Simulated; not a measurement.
# The substitutional impurity Ni_Si in SiO2 (P3_121) at charge −2

One charge state (−2) of a substitutional impurity in SiO2 (P3_121), run in a cell of 72 host atoms with 1 Si taken out and 1 Ni put in.

Method: plane-wave PAW DFT, r2SCAN; relaxation and single points of a defect supercell at fixed charge in a uniform background.

## (1) The starting structure

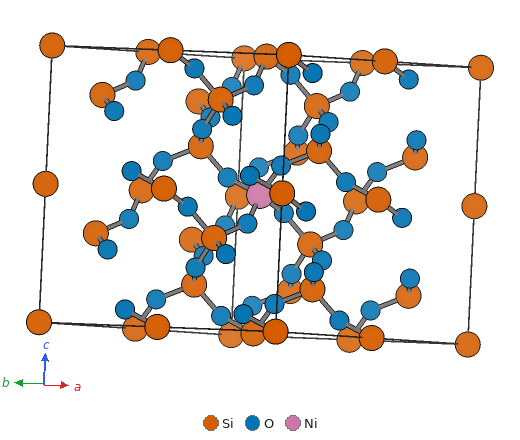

The starting structure, seen from a free direction (silicon orange, oxygen blue, nickel pink). Bonds to atoms that aren't drawn are left out. Some periodic images of atoms are drawn too.

The cell holds 72 atoms: 23 Si, 48 O and 1 Ni. Cell: a = 9.842 Å, b = 9.842 Å, c = 10.833 Å, α = 90.0°, β = 90.0°, γ = 120.0°. It derives from SiO2 (space group P3_121). Nearest the centre at fractional (0.266, 0.266, 0.500): Ni10 at 0.00 Å, O9 at 1.61 Å, O14 at 1.61 Å, O16 at 1.62 Å, O4 at 1.62 Å, Si30 at 3.06 Å, Si38 at 3.06 Å, Si12 at 3.06 Å. The cell carries charge −2.

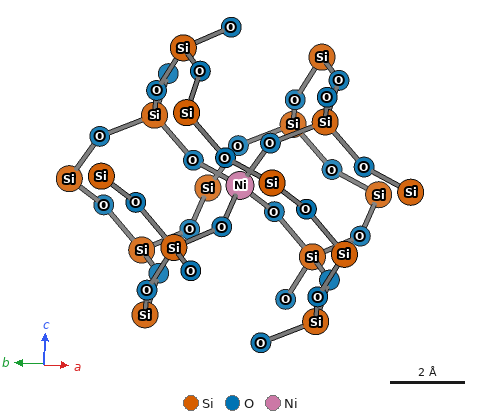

The atoms within 5 Å of the centre.

Screening for the image-charge correction: ε∞ = (2.49, 2.49, 2.52), ε0 = (4.64, 4.64, 4.86), computed on the host (DFPT, PBEsol, on the r2SCAN cell), and a cell off the functional's own equilibrium shifts the ionic part.

The cell's shortest repeat is 9.8 Å.

## (2) Relaxation, r2SCAN

Each atom starts 0.05 Å or so off its site in a random direction: a symmetric start keeps its symmetry, and would miss off-centre moves and Jahn–Teller distortions. Forces are taken at one point at (¼, ¼, ¼). The cell holds 2 electrons more than the neutral one, with a uniform background that keeps it neutral on the whole.

A first try with fixed occupations did not converge (80 cycles in all, 96 s). This run has a Fermi–Dirac width of 0.01 eV.

qm2.relax_smeared/input.yaml reads:

```yaml
crystal:
  lattice:
    - [9.84220413, 0.0, 0.0]
    - [-4.92110207, 8.52359881, 0.0]
    - [0.0, 0.0, 10.83306953]
  atoms:
    - { symbol: Si, position: [0.26551436, 0.26551436, 0.0] }
    - { symbol: Si, position: [0.0, 0.23448564, 0.33333333] }
    - { symbol: Si, position: [0.23448564, 0.0, 0.16666667] }
    - { symbol: O, position: [0.13451903, 0.2066065, 0.39229212] }
    - { symbol: O, position: [0.2933935, 0.42791253, 0.05895878] }
    - { symbol: O, position: [0.07208747, 0.36548097, 0.22562545] }
    - { symbol: O, position: [0.2066065, 0.13451903, 0.10770788] }
    - { symbol: O, position: [0.36548097, 0.07208747, 0.27437455] }
    - { symbol: O, position: [0.42791253, 0.2933935, 0.44104122] }
    - { symbol: Ni, position: [0.26551436, 0.26551436, 0.5] }
    - { symbol: Si, position: [0.0, 0.23448564, 0.83333333] }
    - { symbol: Si, position: [0.23448564, 0.0, 0.66666667] }
    - { symbol: O, position: [0.13451903, 0.2066065, 0.89229212] }
    - { symbol: O, position: [0.2933935, 0.42791253, 0.55895878] }
    - { symbol: O, position: [0.07208747, 0.36548097, 0.72562545] }
    - { symbol: O, position: [0.2066065, 0.13451903, 0.60770788] }
    - { symbol: O, position: [0.36548097, 0.07208747, 0.77437455] }
    - { symbol: O, position: [0.42791253, 0.2933935, 0.94104122] }
    - { symbol: Si, position: [0.26551436, 0.76551436, 0.0] }
    - { symbol: Si, position: [0.0, 0.73448564, 0.33333333] }
    - { symbol: Si, position: [0.23448564, 0.5, 0.16666667] }
    - { symbol: O, position: [0.13451903, 0.7066065, 0.39229212] }
    - { symbol: O, position: [0.2933935, 0.92791253, 0.05895878] }
    - { symbol: O, position: [0.07208747, 0.86548097, 0.22562545] }
    - { symbol: O, position: [0.2066065, 0.63451903, 0.10770788] }
    - { symbol: O, position: [0.36548097, 0.57208747, 0.27437455] }
    - { symbol: O, position: [0.42791253, 0.7933935, 0.44104122] }
    - { symbol: Si, position: [0.26551436, 0.76551436, 0.5] }
    - { symbol: Si, position: [0.0, 0.73448564, 0.83333333] }
    - { symbol: Si, position: [0.23448564, 0.5, 0.66666667] }
    - { symbol: O, position: [0.13451903, 0.7066065, 0.89229212] }
    - { symbol: O, position: [0.2933935, 0.92791253, 0.55895878] }
    - { symbol: O, position: [0.07208747, 0.86548097, 0.72562545] }
    - { symbol: O, position: [0.2066065, 0.63451903, 0.60770788] }
    - { symbol: O, position: [0.36548097, 0.57208747, 0.77437455] }
    - { symbol: O, position: [0.42791253, 0.7933935, 0.94104122] }
    - { symbol: Si, position: [0.76551436, 0.26551436, 0.0] }
    - { symbol: Si, position: [0.5, 0.23448564, 0.33333333] }
    - { symbol: Si, position: [0.73448564, 0.0, 0.16666667] }
    - { symbol: O, position: [0.63451903, 0.2066065, 0.39229212] }
    - { symbol: O, position: [0.7933935, 0.42791253, 0.05895878] }
    - { symbol: O, position: [0.57208747, 0.36548097, 0.22562545] }
    - { symbol: O, position: [0.7066065, 0.13451903, 0.10770788] }
    - { symbol: O, position: [0.86548097, 0.07208747, 0.27437455] }
    - { symbol: O, position: [0.92791253, 0.2933935, 0.44104122] }
    - { symbol: Si, position: [0.76551436, 0.26551436, 0.5] }
    - { symbol: Si, position: [0.5, 0.23448564, 0.83333333] }
    - { symbol: Si, position: [0.73448564, 0.0, 0.66666667] }
    - { symbol: O, position: [0.63451903, 0.2066065, 0.89229212] }
    - { symbol: O, position: [0.7933935, 0.42791253, 0.55895878] }
    - { symbol: O, position: [0.57208747, 0.36548097, 0.72562545] }
    - { symbol: O, position: [0.7066065, 0.13451903, 0.60770788] }
    - { symbol: O, position: [0.86548097, 0.07208747, 0.77437455] }
    - { symbol: O, position: [0.92791253, 0.2933935, 0.94104122] }
    - { symbol: Si, position: [0.76551436, 0.76551436, 0.0] }
    - { symbol: Si, position: [0.5, 0.73448564, 0.33333333] }
    - { symbol: Si, position: [0.73448564, 0.5, 0.16666667] }
    - { symbol: O, position: [0.63451903, 0.7066065, 0.39229212] }
    - { symbol: O, position: [0.7933935, 0.92791253, 0.05895878] }
    - { symbol: O, position: [0.57208747, 0.86548097, 0.22562545] }
    - { symbol: O, position: [0.7066065, 0.63451903, 0.10770788] }
    - { symbol: O, position: [0.86548097, 0.57208747, 0.27437455] }
    - { symbol: O, position: [0.92791253, 0.7933935, 0.44104122] }
    - { symbol: Si, position: [0.76551436, 0.76551436, 0.5] }
    - { symbol: Si, position: [0.5, 0.73448564, 0.83333333] }
    - { symbol: Si, position: [0.73448564, 0.5, 0.66666667] }
    - { symbol: O, position: [0.63451903, 0.7066065, 0.89229212] }
    - { symbol: O, position: [0.7933935, 0.92791253, 0.55895878] }
    - { symbol: O, position: [0.57208747, 0.86548097, 0.72562545] }
    - { symbol: O, position: [0.7066065, 0.63451903, 0.60770788] }
    - { symbol: O, position: [0.86548097, 0.57208747, 0.77437455] }
    - { symbol: O, position: [0.92791253, 0.7933935, 0.94104122] }
  host:
    repeats: [2, 2, 2]
    atoms:
      - { symbol: Si, position: [0.53102872, 0.53102872, 0.0] }
      - { symbol: Si, position: [0.0, 0.46897128, 0.66666667] }
      # ... 7 more atoms of the perfect host
total_charge: -2
basis:
  ecutwfc: 500
  xc_grid: 2
hamiltonian:
  xc: r2scan
  pseudopotentials: { kind: paw, paw: { folder: soft_1 } }
kpoints:
  mp_grid: { grid: [1, 1, 1], shift: [0.25, 0.25, 0.25] }
scf:
  occupations: { method: fermi_dirac, width: 0.01 }
  max_iter: 80
output:
  forces: true
  charged_corrections:
    epsilon: [2.49, 2.49, 2.52]
    static_epsilon: [4.64, 4.64, 4.86]
    defect_position: [0.265514, 0.265514, 0.5]
relax:
  f_tol: 0.02
  max_steps: 80
  random_displacement: { amplitude: 0.05, seed: 3703 }
checkpoint:
  write: "../qm2.relax_smeared.run"
  compress: false
  write_wavefunctions: true
  write_every: 100000
```

Launch:

```bash
> dft run input.yaml --threads 4 --pin off --max-ram 15073MiB --backend cpu --events-out ev --progress --plain --runs-dir out
```

Numbers of over 12 decimals in the logs are rounded to 6 here.

Output:

```text
[... repeated set-up lines and file paths are left out, and long positions are rounded to six places ...]
Engine: dft, aarch64-unknown-linux-gnu
Pseudopotentials: kind: paw
Pseudopotential: Si, paw, valence charge 4, recommended cutoff 500 eV (meta_gga), soft_1/Si.paw
Pseudopotential: O, paw, valence charge 6, recommended cutoff 500 eV (meta_gga), soft_1/O.paw
Pseudopotential: Ni, paw, valence charge 18, recommended cutoff 500 eV (meta_gga), soft_1/Ni.paw
Functional definition: r2SCAN
  parameter k0 = 0.174
  parameter k1 = 0.065
  parameter a1 = 4.9479
  exchange = r2scan_x(k0 = k0, k1 = k1, a1 = a1)
  correlation = r2scan_c
Crystal: 72 atoms, lattice volume = 908.797 Å³
Basis set: ecut = 500 eV, 23025 PW (Γ), exchange–correlation on 144×144×160 points (8 copies of the dense FFT grid, shifted against one another)
Bands: 272, of which v1, the nominal top of the filled ones, is band 200 counted from 1 (199 counted from 0)
Symmetry: 1 space group operations
k-points: 1
Non-local potential: Si, projectors of the file, l = 0: 2, l = 1: 2, l = 2: 1
Non-local potential: O, projectors of the file, l = 0: 2, l = 1: 2, l = 2: 1
Non-local potential: Ni, projectors of the file, l = 0: 3, l = 1: 2, l = 2: 3, l = 3: 1
PAW form: soft (Blöchl's): semilocal exchange-correlation on the pseudo side does not see the compensation charge
PAW frozen core: Si, regenerated for the run's functional (the file was generated under x = pbe(κ = 0.804, μ = 0.219515), c = pbe(β = 0.066725))
PAW frozen core: O, regenerated for the run's functional (the file was generated under x = pbe(κ = 0.804, μ = 0.219515), c = pbe(β = 0.066725))
PAW frozen core: Ni, regenerated for the run's functional (the file was generated under x = pbe(κ = 0.804, μ = 0.219515), c = pbe(β = 0.066725))
PAW one-centre angular grid: Si, 302 points (default); XC on 160 Gauss nodes
PAW one-centre angular grid: O, 302 points (default); XC on 160 Gauss nodes
PAW one-centre angular grid: Ni, 590 points (default); XC on 160 Gauss nodes
Initial density: superposition of atomic densities (chi_scale 0.1, normalization cell, long waves kept (reshape's long-wave potential 0.53 eV rms))
Initial wavefunctions: pseudopotential atomic-orbital guess
Functional: x = r2scan, c = r2scan; τ floored in thin density (d = 2e-4 eV/Å³)
SCF iter   1: F=—  HF=-47946.957594 eV  |F-HF|=—  |Δ(HF+E_count)|=         —  Δρ=1.62e-1  dr2=2.65e2  dr2_τ=1.52e1  ethr=3.10e-3  ⟨swp⟩=6.0  Hψ=1202  notcnv=0  defer=29
preconditioner: auto → Resta (q_TF=auto, 2.380 Å⁻¹)  ε∞=2.6  [insulator: Δε(μ)=0.127 eV  Ē_g=19.037 eV  σ=0.010 eV  W_gap=1.00  n_scr=212 (ndim 8)  ℏωp=24.4 eV  f_vac=0.007  D(μ)=0.72/eV (n_scr^D=0)  ε∞_Penn≈2.6]
SCF iter   2: F=—  HF=-47951.756928 eV  |F-HF|=—  |Δ(HF+E_count)|=    4.80e0  Δρ=2.94e-1  dr2=8.02e2  dr2_τ=5.89e0  ethr=3.10e-3  ⟨swp⟩=4.0  Hψ=726  notcnv=0  defer=67  recentre
SCF iter   3: F=—  HF=-47918.966215 eV  |F-HF|=—  |Δ(HF+E_count)|=    3.28e1  Δρ=1.15e-1  dr2=1.35e2  dr2_τ=1.79e0  ethr=3.10e-3  ⟨swp⟩=3.0  Hψ=722  notcnv=0  defer=67
SCF iter   4: F=—  HF=-47904.316254 eV  |F-HF|=—  |Δ(HF+E_count)|=    1.46e1  Δρ=4.93e-2  dr2=2.21e1  dr2_τ=9.77e-1  ethr=3.10e-3  ⟨swp⟩=3.0  Hψ=531  notcnv=0  defer=65
SCF iter   5: F=—  HF=-47902.143315 eV  |F-HF|=—  |Δ(HF+E_count)|=    2.17e0  Δρ=3.15e-2  dr2=7.87e0  dr2_τ=2.85e-1  ethr=3.10e-3  ⟨swp⟩=2.0  Hψ=324  notcnv=0  defer=65
SCF iter   6: F=—  HF=-47901.522980 eV  |F-HF|=—  |Δ(HF+E_count)|=   6.20e-1  Δρ=2.90e-2  dr2=3.92e0  dr2_τ=2.00e-1  ethr=1.97e-3  ⟨swp⟩=2.0  Hψ=322  notcnv=0  defer=67
SCF iter   7: F=—  HF=-47900.951643 eV  |F-HF|=—  |Δ(HF+E_count)|=   5.71e-1  Δρ=1.98e-2  dr2=1.04e0  dr2_τ=7.70e-2  ethr=9.79e-4  ⟨swp⟩=2.0  Hψ=322  notcnv=0  defer=67
SCF iter   8: F=—  HF=-47900.922640 eV  |F-HF|=—  |Δ(HF+E_count)|=   2.90e-2  Δρ=1.76e-2  dr2=7.59e-1  dr2_τ=4.83e-2  ethr=2.61e-4  ⟨swp⟩=2.0  Hψ=515  notcnv=0  defer=67
SCF iter   9: F=—  HF=-47900.963547 eV  |F-HF|=—  |Δ(HF+E_count)|=   4.09e-2  Δρ=2.11e-2  dr2=8.92e-1  dr2_τ=6.06e-2  ethr=1.90e-4  ⟨swp⟩=2.0  Hψ=410  notcnv=0  defer=67
SCF iter  10: F=—  HF=-47900.928342 eV  |F-HF|=—  |Δ(HF+E_count)|=   3.52e-2  Δρ=1.79e-2  dr2=6.24e-1  dr2_τ=3.38e-2  ethr=1.90e-4  ⟨swp⟩=2.0  Hψ=314  notcnv=0  defer=67
SCF iter  11: F=—  HF=-47900.898098 eV  |F-HF|=—  |Δ(HF+E_count)|=   3.02e-2  Δρ=1.54e-2  dr2=5.69e-1  dr2_τ=2.66e-2  ethr=1.56e-4  ⟨swp⟩=2.0  Hψ=211  notcnv=0  defer=67
SCF iter  12: F=—  HF=-47900.905992 eV  |F-HF|=—  |Δ(HF+E_count)|=   7.89e-3  Δρ=1.75e-2  dr2=5.75e-1  dr2_τ=2.46e-2  ethr=1.42e-4  ⟨swp⟩=2.0  Hψ=319  notcnv=0  defer=67
SCF iter  13: F=—  HF=-47900.897645 eV  |F-HF|=—  |Δ(HF+E_count)|=   8.35e-3  Δρ=1.48e-2  dr2=4.16e-1  dr2_τ=1.55e-2  ethr=1.42e-4  ⟨swp⟩=1.0  Hψ=205  notcnv=0  defer=67
SCF iter  14: F=—  HF=-47900.875661 eV  |F-HF|=—  |Δ(HF+E_count)|=   2.20e-2  Δρ=7.43e-3  dr2=1.21e-1  dr2_τ=5.04e-3  ethr=1.04e-4  ⟨swp⟩=1.0  Hψ=205  notcnv=0  defer=67
SCF iter  15: F=—  HF=-47900.880454 eV  |F-HF|=—  |Δ(HF+E_count)|=   4.79e-3  Δρ=1.08e-2  dr2=2.23e-1  dr2_τ=8.56e-3  ethr=3.02e-5  ⟨swp⟩=2.0  Hψ=206  notcnv=0  defer=67
SCF iter  16: F=—  HF=-47900.871423 eV  |F-HF|=—  |Δ(HF+E_count)|=   9.03e-3  Δρ=5.23e-3  dr2=5.22e-2  dr2_τ=4.15e-3  ethr=3.02e-5  ⟨swp⟩=1.0  Hψ=313  notcnv=0  defer=67
[...]
relax step   7: F+E_penalty+E_count = -47908.92619073 eV  Δ(F+E_penalty+E_count) = -1.646e-1 eV  max|allowed force component| = 3.752e-1 eV/Å  Δτ_max = 0.1833 Å  (9 SCF iters, dr2 threshold 1.00e-4 eV, accepted)
relax step   8: F+E_penalty+E_count = -47908.99106754 eV  Δ(F+E_penalty+E_count) = -6.488e-2 eV  max|allowed force component| = 3.848e-1 eV/Å  Δτ_max = 0.2000 Å  (8 SCF iters, dr2 threshold 9.24e-5 eV, accepted)
relax step   9: F+E_penalty+E_count = -47909.02954436 eV  Δ(F+E_penalty+E_count) = -3.848e-2 eV  max|allowed force component| = 2.564e-1 eV/Å  Δτ_max = 0.0908 Å  (7 SCF iters, dr2 threshold 9.71e-5 eV, accepted)
relax step  10: F+E_penalty+E_count = -47909.02301016 eV  Δ(F+E_penalty+E_count) = +6.534e-3 eV  max|allowed force component| = 2.781e-1 eV/Å  Δτ_max = 0.0647 Å  (7 SCF iters, dr2 threshold 2.92e-5 eV, rejected (line search))
relax step  11: F+E_penalty+E_count = -47909.04074526 eV  Δ(F+E_penalty+E_count) = -1.120e-2 eV  max|allowed force component| = 5.220e-2 eV/Å  Δτ_max = 0.0289 Å  (9 SCF iters, accepted)
[...]
relax step  12: F+E_penalty+E_count = -47909.04156216 eV  Δ(F+E_penalty+E_count) = -8.169e-4 eV  max|allowed force component| = 1.075e-2 eV/Å  Δτ_max = 0.0117 Å  (8 SCF iters, accepted)
NSCF: frozen V_eff on 1 k-points
the band table was solved once a step of the walk had ended and its energy, with any forces and stress, was formed, with the checks that follow a solve (1320 applications of the Hamiltonian). They found nothing against the state; [...]
iter 1 solved again at ethr=1.40e-11 eV; its pass at ethr=3.10e-3 eV (dr2=5.59e-8 eV) is discarded
SCF iter   1: F=—  HF=-47909.041562 eV  |F-HF|=—  |Δ(HF+E_count)|=         —  Δρ=2.78e-6  dr2=5.57e-8  dr2_τ=4.41e-9  ethr=1.40e-11  ⟨swp⟩=2.0  Hψ=756  notcnv=0
SCF iter   2: F=-47909.041562 eV  HF=-47909.041562 eV  |F-HF|=1.12e-8  |Δ(HF+E_count)|=   9.87e-9  Δρ=1.41e-6  dr2=1.74e-8  dr2_τ=9.02e-10  ethr=1.39e-11  ⟨swp⟩=4.0  Hψ=717  notcnv=0
SCF 13 converged in 2 iterations: F = -47909.041562 eV  dr2 = 1.74e-8
NSCF: frozen V_eff on 1 k-points
the band table was solved once a step of the walk had ended and its energy, with any forces and stress, was formed, with the checks that follow a solve (951 applications of the Hamiltonian). They found nothing against the state; [...]
SCF converged after 2 iterations
Free energy (F): -47909.041562 eV
Harris-Foulkes:  -47909.041562 eV  (|F-HF|=1.12e-8)
Internal energy: -47909.041562 eV  (E = F + TS)
E sigma→0 (E₀):  -47909.041562 eV
Fermi energy:    6.963011 eV
--- Per-component energies (eV) ---
  E_band       = -2391.223624
  E_kinetic    = 9713.815379
  E_local      = -28912.128009  (includes V_loc(G=0)·N_el)
  E_nonlocal   = 2867.240483
  E_hartree    = 11396.564599
  E_xc         = -4793.167158
  E_vxc        = -6353.054219  (∫ρ·V_xc dr)
  E_paw        = -21556.626630  (= ΣΔE_a)
  E_vpaw       = -2898.220633  (= ΣTr[D̂ρ^β])
  E_aug_tail   = 0.014011  (compensation charges beyond the density's cutoff)
  E_vtau       = 397.979388  (kinetic-family band-sum trace: ∫τ·v_τ [+ j·A + Jᵃ·Aᵃ] dr)
  E_ewald      = -16621.163034
  E_core_change = -3.591203  (= ΣΔE_core)
  E_smearing   = -0.000000  (= −TS)
  E_closure    = -0.000000  (closes the sum)
  E_deformation_potential = -23.800916  (in the stress; not in F)
  Σ components = -47909.041562   (vs F -47909.041562, Δ=0.00e0)
--- Forces (eV/Å), atoms counted from 1 ---
  atom   1  Si    -0.00470582    -0.00162768     0.00006526
  atom   2  Si    -0.00620758    -0.00097603     0.00084665
  [... 1 atom left out ...]
  atom   4  O      0.00248034    -0.00381303     0.00128108
  [... 4 atoms left out ...]
  atom   9  O      0.00776169    -0.00395228    -0.01033378
  atom  10  Ni     0.00389751    -0.00133632     0.00111303
  [... 1 atom left out ...]
  atom  12  Si     0.00260062    -0.00650776    -0.00204612
  [... 1 atom left out ...]
  atom  14  O     -0.01070776     0.01024511     0.00981791
  [... 1 atom left out ...]
  atom  16  O     -0.00171620    -0.00104926     0.00119460
  [... 13 atoms left out ...]
  atom  30  Si     0.00393772    -0.00793639    -0.00347167
  [... 1 atom left out ...]
  atom  32  O     -0.00161022     0.00247122     0.00021280
  [... 5 atoms left out ...]
  atom  38  Si    -0.00442955    -0.00336813     0.00225262
  [... 34 atoms left out ...]
  max |Σ_I F_I| component: 2.22e-3 eV/Å
--- Charged-cell corrections in eV (Makov–Payne, q = -2.000 e, ε = [4.640, 4.640, 4.860]) ---
  F (periodic)     = -47909.041562  (uncorrected; the corrections below are reported, never added to it)
  E_corr1          = +1.791898  (monopole, q²α_M/2ε̄L, of the cell on which ε is isotropic)
  F Makov-Payne    = -47907.249664  (F + E_corr1; no measured alignment; for a localised charge, not one spread in a band: unchecked)
  no potential alignment in this run, which stands beside a crystal: run the host's input off dft write-host-input, and read the two finished runs by dft place-levels (neither reads a slab, a wire or a sheet, whose cell leaves a vacuum)
--- Band table (eV) ---
  k-point 0: bands = ["-99.9047", "-59.4506", "-59.2889", "-57.7463", [... 264 left out ...] "14.9472", "14.9878", "15.0462", "15.0661"]
--- Relaxed structure (12 steps of the walk, 11 accepted, 0 SCFs on fresh bases) ---
  F+E_penalty+E_count = -47909.04156216 eV   max|allowed force component| = 1.075e-2 eV/Å
  atoms:
    - { symbol: Si, position: [0.267397, 0.268082, 0.000157] }
    - { symbol: Si, position: [0.024633, 0.241426, 0.323968] }
    [... 1 atom left out ...]
    - { symbol: O, position: [0.186088, 0.247537, 0.343315] }
    [... 4 atoms left out ...]
    - { symbol: O, position: [0.435834, 0.237858, 0.461921] }
    - { symbol: Ni, position: [0.278344, 0.278983, 0.500216] }
    [... 1 atom left out ...]
    - { symbol: Si, position: [0.240748, 0.025330, 0.676454] }
    [... 1 atom left out ...]
    - { symbol: O, position: [0.237608, 0.436674, 0.538573] }
    [... 1 atom left out ...]
    - { symbol: O, position: [0.246865, 0.186798, 0.657141] }
    [... 13 atoms left out ...]
    - { symbol: Si, position: [0.219020, 0.505964, 0.662429] }
    [... 1 atom left out ...]
    - { symbol: O, position: [0.272467, 0.939142, 0.559713] }
    [... 5 atoms left out ...]
    - { symbol: Si, position: [0.505238, 0.219626, 0.338002] }
    [... 34 atoms left out ...]
```

Run time: 6.4 min. Hardware: 4 threads of Arm Neoverse V1, shared host; peak memory 2.2 GiB; 25 min of CPU time.

(Continued in part 2 of 2.)

[Logs are printed without paths, hosts, clocks, repeated set-up lines and the standing remarks that a program may print on its own settings, such as how far it seeks lower states.]

[Hosts, paths, dates, database ids (printed as entryN), source tags and the programs' standing remarks are cut or masked in the printed files.]

[A defect's name tells the site on which it was built; relaxed atoms can leave that site.]

[For some hosts the program warned that the k-mesh of the response run may be too coarse for force constants and the static dielectric constant; such warnings are not shown here.]
